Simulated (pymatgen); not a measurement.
# X-ray and neutron powder patterns of MgV₂O₆

MgV₂O₆, orthorhombic, space group Pbcn (No. 60); a = 13.592 Å, b = 5.568 Å and c = 4.805 Å (computed by DFT). Both patterns were computed from this one structure by kinematic theory, for X-rays of 1.39222 Å and neutrons of 2.41 Å (nuclear scattering alone). The axis Q = 4π sin θ/λ doesn’t depend on the wavelength, so lines of the same planes stand at the same place.

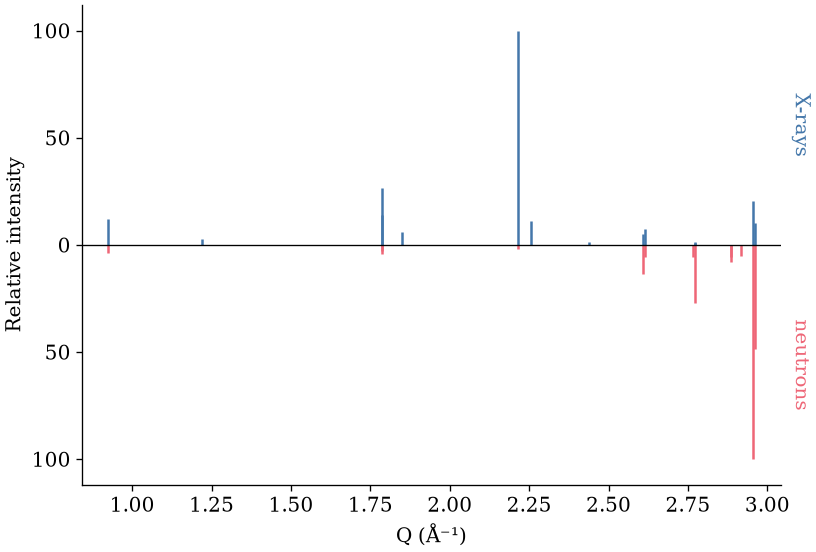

In the range that both cover, (311) (d = 2.837 Å) is the strongest line with X-rays and (321) (d = 2.127 Å) with neutrons. (321) goes from 21 % with X-rays to 100 % with neutrons. (311) goes from 100 % with X-rays to 2 % with neutrons. X-rays scatter from electrons, so V with 23 of them outweighs O with 8, and the atoms' scattering falls off towards high Q. Neutrons scatter from nuclei, without such a fall-off, and with scattering lengths that have nothing to do with the number of electrons: −0.4 fm for V, 5.4 fm for Mg and 5.8 fm for O. The negative sign of V means a phase opposite to that of the other nuclei. The X-ray pattern was computed with the atoms at rest, the neutron pattern with B factors of 0.6 to 0.9 Å². Both patterns are scaled to their strongest line in the range shown; lines under about 2 % are missing.

Wall times of the underlying runs (pymatgen, MgV2O6), all on 1 thread of Arm Neoverse V1, shared host:

| run | wall time |
| --- | --- |
| X-ray powder pattern | 1.4 s |
| neutron powder pattern | 1.4 s |
